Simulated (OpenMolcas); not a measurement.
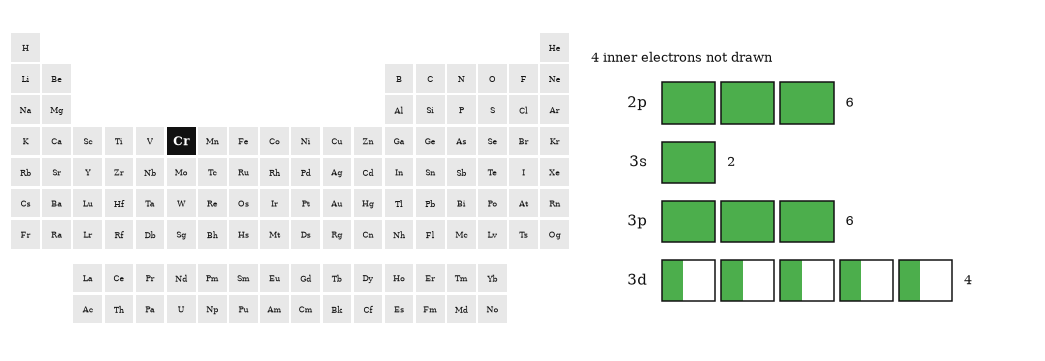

Left, the place of chromium in the periodic table; right, the outer shells of the leading configuration of the lowest level: a box for each of the 2l + 1 orbitals, shaded by the share of the shell that is filled, with the electron count at the right.

## Run report: Cr²⁺, multiconfigurational calculation (part 1 of 2)

System: Cr²⁺, among 6 point charges of −2 e at 1.77 Å, octahedron (Oh), whose field is part of the energies.
Method: state-averaged CASSCF, active space 4 electrons in the shell 3d, basis ANO-RCC-VDZP, DKH2 scalar Hamiltonian, spin-orbit coupling by RASSI with atomic mean-field integrals (OpenMolcas).

**The input**
```
&GATEWAY
Coord
1

Cr 0.0 0.0 0.0
Basis=ANO-RCC-VDZP
Group=XYZ
NoMove
AngMom=0.0 0.0 0.0
AMFI
XField
3 Angstrom 0
1.770000 0.000000 0.000000 -2.000000
0.000000 1.770000 0.000000 -2.000000
0.000000 0.000000 1.770000 -2.000000
&SEWARD
&RASSCF
FileOrb=start.orb
Symmetry=1
Spin=5
nActEl=4 0 0
Inactive=3 6
Ras2=5 0
CIRoot=5 5 1
SDav=5
CIMx=300
Iter=120 100
PrWF=0.3
OrbListing=Nothing
MaxOrb=0
>>> COPY $Project.JobIph JOB001
&RASSCF
FileOrb=start.orb
Symmetry=1
Spin=3
nActEl=4 0 0
Inactive=3 6
Ras2=5 0
CIRoot=45 45 1
SDav=45
CIMx=300
Iter=120 100
PrWF=0.3
OrbListing=Nothing
MaxOrb=0
>>> COPY $Project.JobIph JOB002
&RASSCF
FileOrb=start.orb
Symmetry=1
Spin=1
nActEl=4 0 0
Inactive=3 6
Ras2=5 0
CIRoot=50 50 1
SDav=50
CIMx=300
Iter=120 100
PrWF=0.3
OrbListing=Nothing
MaxOrb=0
>>> COPY $Project.JobIph JOB003
&RASSI
NrOfJobIphs=3 5 45 50
1 2 3 4 5
1 2 3 4 5 6 7 8 9 10 11 12 13 14 15 16 17 18 19 20 21 22 23 24 25 26 27
28 29 30 31 32 33 34 35 36 37 38 39 40 41 42 43 44 45
1 2 3 4 5 6 7 8 9 10 11 12 13 14 15 16 17 18 19 20 21 22 23 24 25 26 27
28 29 30 31 32 33 34 35 36 37 38 39 40 41 42 43 44 45 46 47 48 49 50
IphNames
JOB001
JOB002
JOB003
EJob
SpinOrbit
DIPRint=1.0
SOCoupling=1000.0
Subsets=2
Property=9
'ANGMOM' 1 'ANGMOM' 2 'ANGMOM' 3 'MLTPL  1' 1 'MLTPL  1' 2 'MLTPL  1' 3
'AMFI' 1 'AMFI' 2 'AMFI' 3
SOProperty=3
'ANGMOM' 1 'ANGMOM' 2 'ANGMOM' 3
```

The file start.orb holds starting orbitals from an earlier step. A driver script formed the levels outside the program, from RASSI's spin-orbit matrix and the active-space energies, averaged over the components of each term or state.

Hardware: 1 thread of Intel Xeon (Sapphire Rapids), 192 GiB of memory available, shared host.

Command:
```bash
OMP_NUM_THREADS=1 MOLCAS_MEM=1689 MOLCAS_PROJECT=a pymolcas a.inp > a.log  # once for each step of the input, in one work folder
```

**Log (extracts)**
```
--- SEWARD ---
Basis set label: CR.ANO-RCC...5S4P2D1F.

      Electronic valence basis set:
      ------------------
      Associated Effective Charge  24.000000 au
      Associated Actual Charge     24.000000 au
      Nuclear Model: Point charge

      Shell  nPrim  nBasis  Cartesian Spherical Contaminant
         s      21       5        X
         p      15       4        X
         d      10       2                 X
         f       6       1                 X
                  Relativistic Douglas-Kroll-Hess integrals:
                    - DKH order of Hamiltonian: 2
                    - DKH order of Properties : 0
                  Atomic mean-field integrals
--- RASSCF ---
Wave function specifications:
      -----------------------------

      Number of closed shell electrons          18
      Number of electrons in active shells       4
      Max number of holes in RAS1 space          0
      Max nr of electrons in RAS3 space          0
      Number of inactive orbitals                9
      Number of active orbitals                  5
      Number of secondary orbitals              20
      Spin quantum number                      2.0
      State symmetry                             1
Orbital specifications:
      -----------------------

      Symmetry species                           1   2
                                                ag  au
      Frozen orbitals                            0   0
      Inactive orbitals                          3   6
      Active orbitals                            5   0
      RAS1 orbitals                              0   0
      RAS2 orbitals                              5   0
      RAS3 orbitals                              0   0
      Secondary orbitals                         7  13
      Deleted orbitals                           0   0
      Number of basis functions                 15  19
      Number of CSFs                             5
      Number of root(s) required                 5
      Iter CI   SX   CI       RASSCF       Energy    max ROT     max BLB   max BLB  Level Ln srch  Step   QN
          iter iter root      energy       change     param      element    value   shift minimum  type update
 Nr of preliminary CI iterations:   1
      Total energies have been shifted. Add                -1000.00 au
        1   1    6    0   -56.01596739    0.00E+00  -1.11E-01*   5  11 2 -1.70E-01*  0.62   0.00    SX    NO
        2   1    6    0   -56.06930746   -5.33E-02* -2.59E-02    4  10 2  9.29E-02*  0.75   0.00    SX    NO
        3   1    6    0   -56.07582412   -6.52E-03* -1.60E-02    8  15 1  2.33E-02*  0.71   0.00    SX    NO
        4   1    6    0   -56.07683789   -1.01E-03*  4.39E-03    6  12 2  7.05E-03*  0.72   0.00    SX    NO
        5   1    5    0   -56.07704559   -2.08E-04*  2.72E-03    6  13 1  4.30E-03*  0.72   1.63    LS   YES
        6   1    6    0   -56.07708183   -3.62E-05* -2.89E-03    4  10 2 -5.82E-03*  0.72   1.01    QN   YES
        7   1    5    0   -56.07710998   -2.81E-05*  1.81E-04    6  12 2 -4.11E-04*  0.72   0.98    QN   YES
        8   1    5    0   -56.07711039   -4.11E-07*  1.14E-04    4  10 2 -1.85E-04*  0.72   1.63    LS   YES
        9   1    4    0   -56.07711047   -7.21E-08*  2.29E-05    5   8 2  6.26E-05   0.72   1.00    QN   YES
       10   1    4    0   -56.07711047   -4.42E-09  -3.30E-06    6   9 2  1.48E-05   0.72   1.14    QN   YES
      Convergence after 10 iterations
       11   1    4    0   -56.07711047   -2.22E-10  -3.30E-06    5  11 2  3.06E-06   0.72   1.14    QN   YES
      Natural orbitals and occupation numbers for root  1
      sym 1:   1.000000   1.000000   1.000000   0.000000   1.000000
      Natural orbitals and occupation numbers for root  2
      sym 1:   1.000000   1.000000  -0.000000   1.000000   1.000000
      Natural orbitals and occupation numbers for root  3
      sym 1:   0.000000   1.000000   1.000000   1.000000   1.000000
::    RASSCF root number  1 Total energy:  -1056.11128140
::    RASSCF root number  2 Total energy:  -1056.11128140
::    RASSCF root number  3 Total energy:  -1056.05432985
::    RASSCF root number  4 Total energy:  -1056.05432985
::    RASSCF root number  5 Total energy:  -1056.05432985
--- RASSCF ---
Wave function specifications:
      -----------------------------

      Number of closed shell electrons          18
      Number of electrons in active shells       4
      Max number of holes in RAS1 space          0
      Max nr of electrons in RAS3 space          0
      Number of inactive orbitals                9
      Number of active orbitals                  5
      Number of secondary orbitals              20
      Spin quantum number                      1.0
      State symmetry                             1
Orbital specifications:
      -----------------------

      Symmetry species                           1   2
                                                ag  au
      Frozen orbitals                            0   0
      Inactive orbitals                          3   6
      Active orbitals                            5   0
      RAS1 orbitals                              0   0
      RAS2 orbitals                              5   0
      RAS3 orbitals                              0   0
      Secondary orbitals                         7  13
      Deleted orbitals                           0   0
      Number of basis functions                 15  19
      Number of CSFs                            45
      Number of root(s) required                45
      Iter CI   SX   CI       RASSCF       Energy    max ROT     max BLB   max BLB  Level Ln srch  Step   QN
          iter iter root      energy       change     param      element    value   shift minimum  type update
 Nr of preliminary CI iterations:   1
      Total energies have been shifted. Add                -1000.00 au
        1   1    4    0   -55.94435223    0.00E+00  -1.15E-02    6  13 1 -1.67E-02*  0.70   0.00    SX    NO
        2   1    6    0   -55.94554697   -1.19E-03* -1.53E-03    6  10 2 -1.58E-02*  0.68   0.00    SX    NO
        3   1    5    0   -55.94569900   -1.52E-04*  1.40E-03    6  13 1 -2.04E-03*  0.68   0.00    SX    NO
        4   1    5    0   -55.94571991   -2.09E-05*  2.80E-04    6  10 2 -1.81E-03*  0.68   0.00    SX    NO
        5   1    5    0   -55.94572292   -3.01E-06*  1.15E-04    3  10 1 -3.26E-04*  0.68   1.41    LS   YES
        6   1    5    0   -55.94572320   -2.80E-07*  1.88E-04    6  10 2  3.73E-04*  0.68   1.00    QN   YES
        7   1    4    0   -55.94572345   -2.42E-07*  1.99E-05    6   7 2  3.09E-05   0.68   0.90    QN   YES
        8   1    3    0   -55.94572345   -3.60E-09   1.45E-06    5   8 2  7.28E-06   0.68   1.04    QN   YES
      Convergence after  8 iterations
        9   1    3    0   -55.94572345   -6.07E-11   1.45E-06    6   7 2  1.99E-06   0.68   1.04    QN   YES
      Natural orbitals and occupation numbers for root  1
      sym 1:   1.001350   1.924224   0.055712   0.998310   0.020404
      Natural orbitals and occupation numbers for root  2
      sym 1:   1.925116   1.002765   0.055145   0.996785   0.020189
      Natural orbitals and occupation numbers for root  3
      sym 1:   0.997433   1.001954   0.020168   1.926612   0.053833
::    RASSCF root number  1 Total energy:  -1056.06971707
::    RASSCF root number  2 Total energy:  -1056.06971707
::    RASSCF root number  3 Total energy:  -1056.06971707
::    RASSCF root number  4 Total energy:  -1056.02364985
::    RASSCF root number  5 Total energy:  -1056.02364985
::    RASSCF root number  6 Total energy:  -1056.02364985
::    RASSCF root number  7 Total energy:  -1056.02347432
::    RASSCF root number  8 Total energy:  -1056.02347432
::    RASSCF root number  9 Total energy:  -1056.01979610
::    RASSCF root number 10 Total energy:  -1056.01979610
::    RASSCF root number 11 Total energy:  -1056.01979610
::    RASSCF root number 12 Total energy:  -1056.00921674
::    RASSCF root number 13 Total energy:  -1056.00867289
::    RASSCF root number 14 Total energy:  -1055.98921816
::    RASSCF root number 15 Total energy:  -1055.98921816
::    RASSCF root number 16 Total energy:  -1055.97562632
::    RASSCF root number 17 Total energy:  -1055.97562632
::    RASSCF root number 18 Total energy:  -1055.97562632
::    RASSCF root number 19 Total energy:  -1055.96500779
::    RASSCF root number 20 Total energy:  -1055.96500779
::    RASSCF root number 21 Total energy:  -1055.96500779
::    RASSCF root number 22 Total energy:  -1055.95522784
::    RASSCF root number 23 Total energy:  -1055.95522784
::    RASSCF root number 24 Total energy:  -1055.95522784
::    RASSCF root number 25 Total energy:  -1055.94059133
::    RASSCF root number 26 Total energy:  -1055.94059133
::    RASSCF root number 27 Total energy:  -1055.93894669
::    RASSCF root number 28 Total energy:  -1055.93894669
::    RASSCF root number 29 Total energy:  -1055.93894669
::    RASSCF root number 30 Total energy:  -1055.92764508
--- RASSCF ---
Wave function specifications:
      -----------------------------

      Number of closed shell electrons          18
      Number of electrons in active shells       4
      Max number of holes in RAS1 space          0
      Max nr of electrons in RAS3 space          0
      Number of inactive orbitals                9
      Number of active orbitals                  5
      Number of secondary orbitals              20
      Spin quantum number                      0.0
      State symmetry                             1
Orbital specifications:
      -----------------------

      Symmetry species                           1   2
                                                ag  au
      Frozen orbitals                            0   0
      Inactive orbitals                          3   6
      Active orbitals                            5   0
      RAS1 orbitals                              0   0
      RAS2 orbitals                              5   0
      RAS3 orbitals                              0   0
      Secondary orbitals                         7  13
      Deleted orbitals                           0   0
      Number of basis functions                 15  19
      Number of CSFs                            50
      Number of root(s) required                50
      Iter CI   SX   CI       RASSCF       Energy    max ROT     max BLB   max BLB  Level Ln srch  Step   QN
          iter iter root      energy       change     param      element    value   shift minimum  type update
 Nr of preliminary CI iterations:   1
      Total energies have been shifted. Add                -1000.00 au
        1   1    4    0   -55.88070583    0.00E+00  -6.50E-03    8  15 1 -9.46E-03*  0.68   0.00    SX    NO
        2   1    6    0   -55.88099413   -2.88E-04*  7.64E-04    4  12 2 -7.91E-03*  0.67   0.00    SX    NO
        3   1    5    0   -55.88103060   -3.65E-05*  8.11E-04    8  15 1 -1.18E-03*  0.67   0.00    SX    NO
        4   1    5    0   -55.88103551   -4.91E-06*  1.47E-04    4  12 2 -9.02E-04*  0.67   0.00    SX    NO
        5   1    5    0   -55.88103620   -6.86E-07*  1.64E-04    8  15 1 -1.57E-04*  0.67   1.33    QN   YES
        6   1    4    0   -55.88103631   -1.15E-07* -6.96E-06    4   9 2  1.12E-05   0.67   0.96    QN   YES
        7   1    3    0   -55.88103631   -4.13E-10  -5.73E-07    4  12 2  3.15E-06   0.67   1.06    QN   YES
      Convergence after  7 iterations
        8   1    3    0   -55.88103631   -1.05E-11  -5.73E-07    4  12 2  8.63E-07   0.67   1.06    QN   YES
      Natural orbitals and occupation numbers for root  1
      sym 1:   0.990615   1.863073   0.101131   1.005712   0.039469
      Natural orbitals and occupation numbers for root  2
      sym 1:   1.892026   1.037598   0.022012   0.960485   0.087879
      Natural orbitals and occupation numbers for root  3
      sym 1:   0.920327   1.082104   0.022859   1.887481   0.087228
::    RASSCF root number  1 Total energy:  -1056.02641692
::    RASSCF root number  2 Total energy:  -1056.02641692
::    RASSCF root number  3 Total energy:  -1056.02641692
::    RASSCF root number  4 Total energy:  -1056.02076941
::    RASSCF root number  5 Total energy:  -1056.02076941
::    RASSCF root number  6 Total energy:  -1055.99659005
::    RASSCF root number  7 Total energy:  -1055.98119123
::    RASSCF root number  8 Total energy:  -1055.98119123
::    RASSCF root number  9 Total energy:  -1055.98119123
::    RASSCF root number 10 Total energy:  -1055.98088377
::    RASSCF root number 11 Total energy:  -1055.97270169
::    RASSCF root number 12 Total energy:  -1055.97270169
::    RASSCF root number 13 Total energy:  -1055.97270169
::    RASSCF root number 14 Total energy:  -1055.95541206
::    RASSCF root number 15 Total energy:  -1055.95541206
::    RASSCF root number 16 Total energy:  -1055.92339139
::    RASSCF root number 17 Total energy:  -1055.92339139
::    RASSCF root number 18 Total energy:  -1055.92339139
::    RASSCF root number 19 Total energy:  -1055.91493542
::    RASSCF root number 20 Total energy:  -1055.91493542
::    RASSCF root number 21 Total energy:  -1055.91385755
::    RASSCF root number 22 Total energy:  -1055.90061604
::    RASSCF root number 23 Total energy:  -1055.90061604
::    RASSCF root number 24 Total energy:  -1055.90061604
::    RASSCF root number 25 Total energy:  -1055.89853214
::    RASSCF root number 26 Total energy:  -1055.89853214
::    RASSCF root number 27 Total energy:  -1055.89853214
::    RASSCF root number 28 Total energy:  -1055.88662431
::    RASSCF root number 29 Total energy:  -1055.86861853
::    RASSCF root number 30 Total energy:  -1055.86861853
```

(Continued in part 2.) Outcome of the run: converged.

Cost: the OpenMolcas run behind this needed 35 s of wall time on one thread of Intel Xeon Platinum 8488C (Sapphire Rapids). The machine was shared with other jobs, which can slow a run.
